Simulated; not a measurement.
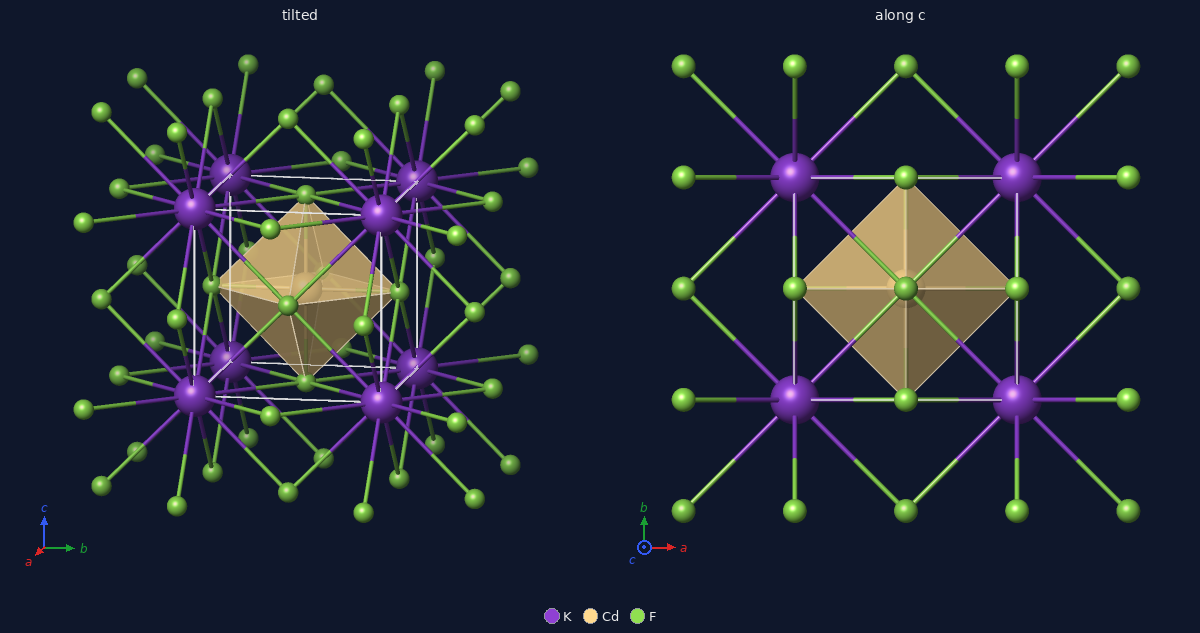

Polyhedral representation of a periodic structure, projected slightly off an axis and along the c axis. Atoms at the boundary of the conventional unit cell (the box) are drawn once for each face, edge or corner they touch. Some atoms of the next cells are drawn as well.

KCdF3, cubic perovskite, space group Pm-3m (No. 221), a = 4.386 Å, b = 4.386 Å, c = 4.386 Å, α = 90.00°, β = 90.00°, γ = 90.00°. The cell started as a structure listed in the Materials Project. Earlier steps of the study, as a rule a relaxation of our own, may have changed the cell and positions, so they can lie some per cent off the listed ones. The program was used for an electronic-structure calculation on it.

This one geometry was computed with an electronic-structure code (DFT, plane waves, PAW) at six levels of theory: dielectric-dependent PBE0 (fraction 1/eps_inf of PBE), LC-wPBE, LDA, PBE with spin-orbit coupling, PBE0 and HSE06. It was relaxed beforehand with r2SCAN.

**Which level gives the highest pressure at this volume, and what does that say about its equilibrium volume?**

Highest: PBE with spin-orbit coupling (3.1 GPa), which points to the largest equilibrium volume. Lowest, with the smallest volume: LDA (-3.7 GPa). Levels within 0.5 GPa of each other can't be told apart.

**How does the band gap change with the level of theory?**

LDA: a gap of 2.81 eV, indirect; PBE with spin-orbit coupling: a gap of 3.11 eV, indirect; HSE06: a gap of 5.11 eV, indirect; PBE0: a gap of 5.86 eV, indirect; dielectric-dependent PBE0 (fraction 1/eps_inf of PBE): a gap of 7.94 eV, indirect; LC-wPBE: a gap of 10.70 eV, indirect.

**Collect the results in a table.**

| level | cutoff (eV) | k-mesh of the run's cell | gap (eV) | pressure (GPa) |
| --- | --- | --- | --- | --- |
| dielectric-dependent PBE0 (fraction 1/eps_inf of PBE) | 420 | 4×4×4 | 7.94 | -0.2 |
| LC-wPBE | 420 | 4×4×4 | 10.70 | 1.0 |
| LDA | 420 | 6×6×6 | 2.81 | -3.7 |
| PBE with spin-orbit coupling | 420 | 6×6×6 | 3.11 | 3.1 |
| PBE0 | 420 | 4×4×4 | 5.86 | 1.1 |
| HSE06 | 420 | 4×4×4 | 5.11 | 1.2 |

Gaps are taken on the k-mesh or band path of each run.

Time and hardware: 6 timed runs behind this (inputs of 5 atoms) took 1.3 to 38 s of wall time each (median 22 s), on 4 threads of Arm Neoverse V1. For example: LDA single point, 1.3 s; LC-wPBE single point, 18 s; PBE0 single point, 26 s; HSE06 single point, 26 s. Launch command: `dft run input.yaml --threads 4 --pin off --max-ram 5529MiB --backend cpu --events-out ev --progress --plain --runs-dir out`. The times give a sense of scale, and aren't a controlled comparison. The hosts were shared, and the program was a development build.
